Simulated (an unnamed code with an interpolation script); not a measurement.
# Density of states of SiO₂: LDA and G₀W₀

SiO₂ in the orthorhombic space group Imma, a = 5.247 Å, b = 9.554 Å and c = 8.883 Å. LDA levels and G₀W₀ quasiparticle levels, both computed with an electronic-structure code and interpolated to a dense mesh through Wannier functions; each level is drawn as a Gaussian (σ = 0.21 eV), and only the bands next to the gap are shown, the empty ones as far up as the interpolation can be trusted.

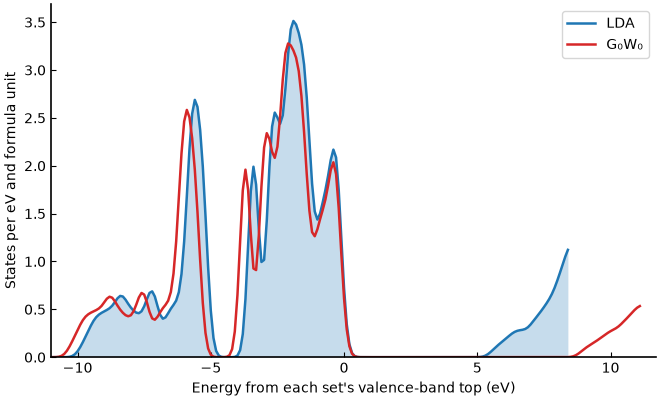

The quasiparticle correction widens the gap from 5.42 to 8.77 eV. Basis and mesh are finite, so the G₀W₀ gap isn't fully converged. It also depends on the LDA levels that it starts from. SiO₂ normally takes another structure (P3₁21).

Wall times in the study that this comes from, which may hold more runs than are used here (LDA, SiO2, 12 atoms, k-mesh 4×4×4, cutoff 420 eV), all on 1 × NVIDIA GB200 (shared by up to 2 runs) with 16 threads of Arm Neoverse V2, shared host:

| run | empty bands | screening cutoff | frequencies | wall time |
| --- | --- | --- | --- | --- |
| SCF and Wannier overlaps | – | – | – | 20 s |
| G0W0 | 1429 | 200 eV | contour deformation | 3.5 min |
